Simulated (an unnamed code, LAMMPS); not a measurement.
# Aqueous Sr2+ and TFSI-, 8.8 mol of salt per kg of water, from a frame at 360 K (150 atoms): geometry optimisation

Aim: bring aqueous Sr2+ and TFSI-, 8.8 mol of salt per kg of water, from a frame at 360 K (150 atoms) to a nearby minimum of the energy and see what moves.

Calculated with the unnamed code; Kohn-Sham DFT, PBEsol, PAW (set soft_2), plane waves.

## Step 1: The structure

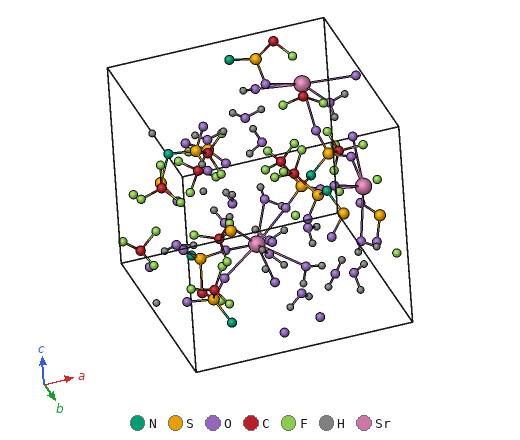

Start, viewed from a free direction; nitrogen teal, sulfur orange, oxygen purple, carbon red, fluorine green, hydrogen grey, strontium pink. Bonds to atoms that aren't drawn are left out. Some periodic images of atoms are drawn too.

The cell holds 150 atoms: 6 N, 12 S, 43 O, 12 C, 36 F, 38 H and 3 Sr. Its edges and angles: a = 12.398 Å, b = 12.398 Å, c = 12.398 Å, α = 90.0°, β = 90.0°, γ = 90.0°. 19 H2O, 3 Sr2+, 6 TFSI- placed at random, at 1.99 g/cm³; overlaps pushed apart, then 10 ps at 420 K with divalent ions of Li, Roberts, Chakravorty and Merz (J. Chem. Theory Comput. 9, 2733 (2013)); MMFF94 bonds, angles, torsions, charges and radii (Halgren, J. Comput. Chem. 17, 490 (1996)) in harmonic and 12-6 forms; SPC/E water (Berendsen, Grigera and Straatsma, J. Phys. Chem. 91, 6269 (1987)); charges of ions scaled by 0.85. Snapshot after 20 ps at 360 K and fixed volume.

Limits known from the start: The network of contacts between molecules at the start is that of the classical potential that made the cell. The concentration wasn't checked against solubility and may exceed it. The functional has no dispersion term, which matters for the binding between molecules or layers. The density was typed from a rule of thumb and may lie off the real one at this temperature. Only the Γ point is sampled, in a cell whose shortest periodic width is 12 Å.

## Step 2: Single point at the start

The forces at the start show how far the geometry lies from a minimum of this functional.

File input.yaml:

```yaml
crystal:
  lattice:
    - [12.39774, 0.0, 0.0]
    - [0.0, 12.39774, 0.0]
    - [0.0, 0.0, 12.39774]
  atoms:
    - { symbol: "N", position: [0.0439, 0.90893, 0.53516] }
    - { symbol: S, position: [0.1063, 0.83463, 0.46127] }
    - { symbol: O, position: [0.0655, 0.72376, 0.45413] }
    - { symbol: O, position: [0.22196, 0.83787, 0.47733] }
    [... 140 atom lines left out ...]
    - { symbol: O, position: [0.48875, 0.6122, 0.26344] }
    - { symbol: H, position: [0.48167, 0.53447, 0.24309] }
    - { symbol: H, position: [0.54192, 0.64806, 0.21453] }
    - { symbol: Sr, position: [0.75852, 0.39755, 0.94458] }
    - { symbol: Sr, position: [0.95876, 0.54657, 0.4521] }
    - { symbol: Sr, position: [0.3959, 0.74219, 0.41057] }
kpoints:
  mp_grid: { grid: [1, 1, 1] }
hamiltonian:
  xc: pbesol
scf:
  occupations: { method: fermi_dirac, width: 0.05 }
output:
  forces: true
  stress: true
  populations: true
  dos:
    method: { smearing: { sigma: 0.1 } }
    de: 0.1
    projected: { site_lists: { C: [C], F: [F], H: [H], "N": ["N"], O: [O] } }
  eigenvalues: true
```

Started as:

```bash
$ dft run input.yaml --threads 4 --pin off --max-ram 8192MiB --backend cpu --events-out ev --progress --plain --runs-dir out
```

Wall time 42 s (4 threads of Arm Neoverse V2, shared host); peak memory 2.9 GiB; 2.7 min of CPU time.

Read from the output:

- free energy: -79823.1485 eV
- free energy per atom: -532.1543 eV/atom
- SCF cycles: 11
- pressure: -1.255 GPa
- r.m.s. force component: 1.087 eV/Å
- longest force: 7.31 eV/Å
- Fermi energy: 2.757 eV
- gap (highest filled to lowest empty level): 4.263 eV
- spilling of the projection: 0.01436

The r.m.s. force component of 1.1 eV/Å and the pressure of -1.3 GPa set the starting point.

Neighbours are counted within 1.21 Å (O-H), 1.88 Å (O-S), 3.18 Å (O-Sr), 1.62 Å (F-C), 2.21 Å (C-S), 2.02 Å (S-N).

Length of the force by element and coordination:

```csv
element,coordination,atoms,mean length of the force (eV/Å),spread,least,most
C,all,12,3.24,1.13,1.71,6.53
F,all,36,1.38,0.682,0.350,2.77
H,all,38,1.04,0.328,0.325,1.50
N,all,6,2.22,0.974,0.533,3.44
O,all,43,1.04,0.612,0.334,3.09
O,1,12,1.58,0.613,0.619,3.09
O,2,20,0.913,0.528,0.393,2.64
O,3,11,0.670,0.246,0.334,1.26
S,all,12,3.35,1.45,1.76,7.31
Sr,all,3,0.778,0.167,0.557,0.961
Sr,7,1,0.817,0,0.817,0.817
Sr,8,2,0.759,0.202,0.557,0.961
```

## Step 3: Relaxation

The atoms are relaxed in the fixed cell, aiming at the force tolerance of the input.

input.yaml, the sections that differ from step 2:

```yaml
output:
  forces: true
relax:
  f_tol: 0.05
  max_steps: 200
# crystal, kpoints, hamiltonian, scf: as in step 2
```

Run time: 12 min. Hardware: 4 threads; peak memory 2.9 GiB.

The steps of the relaxation (22 of 38):

```csv
step,energy less that of the first step (eV),largest force component (eV/Å)
1,0.0000,4.9458
3,-8.5237,1.7478
5,-10.0637,2.5847
6,-10.6712,1.5515
8,-11.3103,1.0387
10,-11.6101,1.0252
12,-12.0158,0.4525
13,-12.1367,0.6900
15,-12.3495,0.4593
17,-12.4854,0.5970
19,-12.5933,0.3902
20,-12.6192,0.2161
22,-12.6554,0.1590
24,-12.6705,0.1818
26,-12.6822,0.0422
27,-12.6822,0.0422
29,-12.6879,0.1049
31,-12.6984,0.2988
33,-12.7150,0.1534
34,-12.7171,0.0919
36,-12.7042,0.1591
38,-12.7310,0.0349
```

Relaxation step 36 was tried and not accepted.

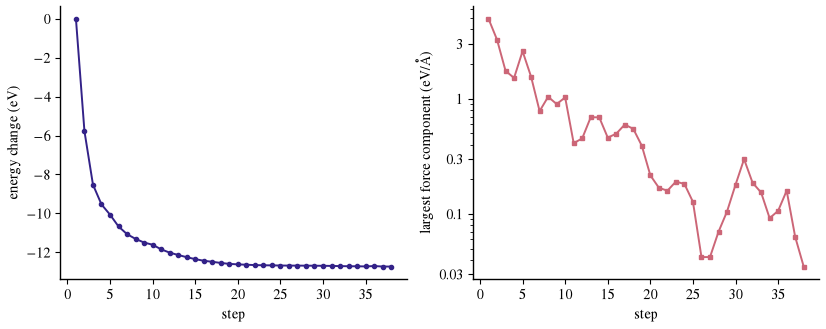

Energy and largest force along the relaxation.

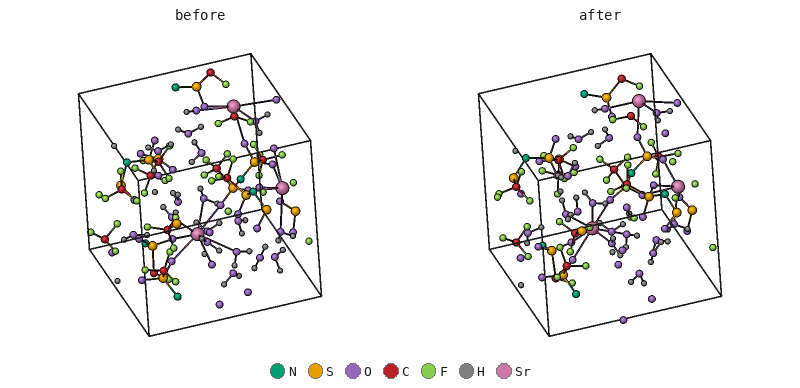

The structure before and after the relaxation, drawn at the same scale. Bonds to atoms that aren't drawn are left out.

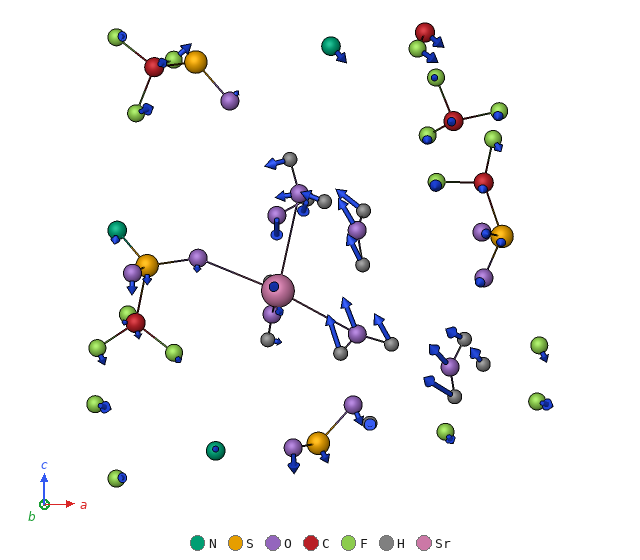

Displacements in the relaxation, scaled; the longest in the cell stands for 2.25 Å. Drawn is a slice 4 Å thick, seen along the normal of the ac plane. Bonds to atoms that aren't drawn are left out.

The atoms that moved most (Å):

```csv
atom,dx,dy,dz,length
H141,-1.453,-1.422,0.966,2.251
H108,0.053,1.637,-1.326,2.108
O106,0.103,1.524,-1.156,1.916
H126,-1.070,0.827,-1.207,1.813
H134,-0.534,0.055,1.634,1.720
O139,-0.912,-1.018,1.010,1.699
O25,0.686,-0.663,-1.330,1.636
O133,-0.585,-0.080,1.502,1.614
```

The relaxation changed the energy by -84.9 meV/atom, and atoms moved by 0.88 Å r.m.s., 2.3 Å at most.

## Step 4: Structure statistics after relaxation

Bonds before and after, by the cutoffs listed below:

```csv
pair,bonds before,bonds after,mean before (Å),mean after (Å),spread before (Å),spread after (Å)
O-H,38,38,1.000,0.992,0.000,0.014
O-S,24,24,1.461,1.453,0.019,0.008
O-Sr,24,23,2.791,2.596,0.158,0.102
F-C,36,36,1.363,1.331,0.027,0.007
C-S,12,12,1.840,1.877,0.049,0.013
S-N,12,12,1.568,1.578,0.040,0.008
```

Density 1.99 g/cm³, 12.70 Å³ an atom.

g(r), total and by pair (bins of 0.2 Å):

```csv
r (Å),total,O-O,O-H,O-F,O-C,O-S,O-N
0.90,2.12,0.00,14.65,0.00,0.00,0.00,0.00
1.10,0.52,0.00,3.54,0.00,0.00,0.00,0.00
1.30,1.38,0.00,0.00,0.00,0.00,0.00,0.00
1.50,1.58,0.00,0.57,0.00,0.00,16.60,0.00
1.70,0.42,0.00,2.21,0.00,0.00,0.00,0.00
1.90,0.55,0.00,1.97,0.00,0.00,0.00,0.00
2.10,0.73,0.00,0.10,0.00,0.00,0.00,0.00
2.30,0.32,0.00,0.18,0.00,0.00,0.00,0.00
2.50,0.76,1.98,0.15,0.00,0.00,0.00,11.04
2.70,1.40,2.44,0.56,0.52,5.00,0.00,0.00
2.90,1.02,1.96,1.20,2.16,0.00,0.17,0.00
3.10,1.17,1.64,1.83,1.84,0.16,0.62,0.29
3.30,1.00,1.07,2.26,1.09,0.42,1.23,0.00
3.50,0.97,1.01,1.57,0.90,0.73,0.72,0.24
3.70,1.04,0.73,0.91,1.34,0.95,1.18,0.87
3.90,1.05,0.86,1.12,0.54,1.36,2.00,0.76
4.10,0.97,0.83,1.37,0.38,1.13,1.15,0.18
4.30,0.97,0.98,1.10,0.76,0.95,0.72,0.32
4.50,0.87,1.20,0.66,0.72,0.72,0.95,0.29
4.70,1.04,1.27,0.63,1.01,1.00,1.20,1.06
4.90,0.96,1.34,0.83,0.95,0.99,0.19,1.83
5.10,1.06,0.85,0.98,1.13,1.19,1.02,1.01
5.30,1.08,0.82,1.50,1.01,0.63,0.57,1.25
5.50,1.04,0.76,1.04,1.19,0.73,1.11,0.88
5.70,1.00,1.06,0.81,1.03,1.31,1.40,1.27
5.90,0.99,0.97,0.96,1.11,0.93,1.19,1.19
6.10,1.06,1.00,0.91,1.26,0.92,1.34,1.03
```

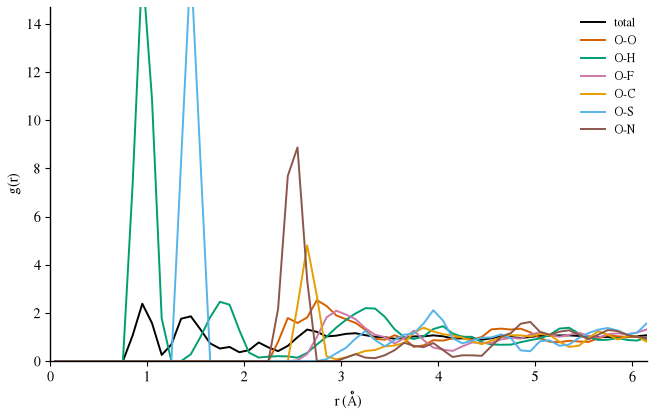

Pair distribution functions, lightly smoothed, with peaks cut at 14.

Bonds by pair of elements; cutoffs follow the first minimum of g(r), held within bounds set by covalent radii, and pairs that aren't listed don't count as bonded:

```csv
pair A-B,cutoff (Å),bonds,mean length (Å),spread (Å),shortest (Å),B about A,A about B
O-H,1.21,38,0.992,0.014,0.971,0.884,1
O-S,1.88,24,1.45,0.008,1.43,0.558,2
O-Sr,3.27,23,2.60,0.102,2.46,0.535,7.67
F-C,1.62,36,1.33,0.007,1.32,1,3
C-S,2.21,12,1.88,0.013,1.86,1,1
S-N,1.98,12,1.58,0.008,1.57,1,2
```

How many atoms have how many bonded neighbours:

```csv
element,mean,1,2,3,4,7,8
C,4,0,0,0,12,0,0
F,1,36,0,0,0,0,0
H,1,38,0,0,0,0,0
N,2,0,6,0,0,0,0
O,1.98,11,22,10,0,0,0
S,4,0,0,0,12,0,0
Sr,7.67,0,0,0,0,1,2
```

Bond angles, per cent of each kind in bins of 5°:

```csv
angle (°),O-Sr-O,F-C-S,F-C-F,C-S-O,N-S-O
60–65,2.6,0.0,0.0,0.0,0.0
65–70,11.7,0.0,0.0,0.0,0.0
70–75,14.3,0.0,0.0,0.0,0.0
75–80,10.4,0.0,0.0,0.0,0.0
80–85,10.4,0.0,0.0,0.0,0.0
85–90,2.6,0.0,0.0,0.0,0.0
90–95,2.6,0.0,0.0,0.0,0.0
95–100,2.6,0.0,0.0,0.0,0.0
100–105,6.5,0.0,0.0,62.5,0.0
105–110,0.0,58.3,88.9,37.5,37.5
110–115,0.0,41.7,11.1,0.0,37.5
115–120,2.6,0.0,0.0,0.0,25.0
120–125,1.3,0.0,0.0,0.0,0.0
125–130,2.6,0.0,0.0,0.0,0.0
130–135,7.8,0.0,0.0,0.0,0.0
135–140,6.5,0.0,0.0,0.0,0.0
140–145,10.4,0.0,0.0,0.0,0.0
145–150,1.3,0.0,0.0,0.0,0.0
150–155,1.3,0.0,0.0,0.0,0.0
155–160,2.6,0.0,0.0,0.0,0.0
```

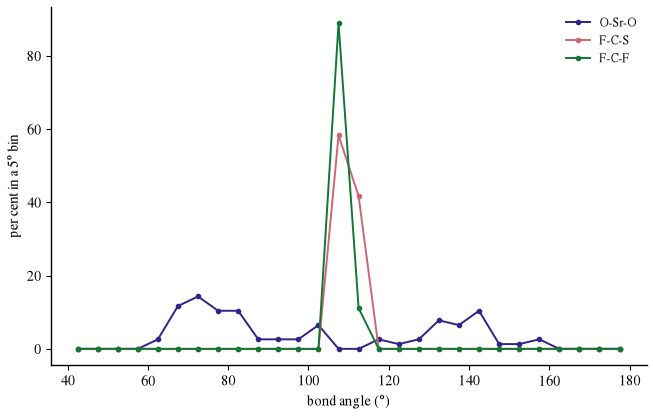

Distributions of the most common bond angles.

Bond angles (no mean is given where the spread exceeds 20°):

```csv
angle,count,mean (°),spread (°)
O-Sr-O,77,-,-
F-C-S,36,110,1.3
F-C-F,36,109,0.7
C-S-O,24,105,1.3
N-S-O,24,112,3.1
```

Hydrogen bonds between water molecules (O–O under 3.5 Å, H–O···O angle under 30°):

```csv
hydrogen bonds to other water,molecules
0,2
1,2
2,8
3,6
4,1
```

First shells of the ions:

```csv
ion,count,shell,mean number
Sr,3,water O within 3.4 A,3.33
```

Bond length by coordination (bonds to H left out):

```csv
element,coordination,atoms,mean bond length (Å)
O,1,11,1.45
O,2,13,2.05
O,3,10,2.54
Sr,7,1,2.57
Sr,8,2,2.61
```

With the cutoffs above, all C atoms have 4, all F atoms have 1, all H atoms have 1 and all N atoms have 2 bonded neighbours. The 19 water molecules hold 2.11 hydrogen bonds each to other water on average, with a mean O–O distance of 2.72 Å. Ion shells in this frame: Sr 3.3 (water O within 3.4 Å).

(Part 1 of 2 ends here.)

[Logs are printed without paths, hosts, clocks, repeated set-up lines and the standing remarks that a program may print on its own settings, such as how far it seeks lower states.]

[Hosts, paths, dates, database ids (printed as entryN), source tags and the programs' standing remarks are cut or masked in the printed files.]

[The MMFF94 radii named for the starting cell were scaled by 0.96; in molecules described by MMFF94, hydrogen bound to N, O or S took a small fixed 12-6 site in their place.]
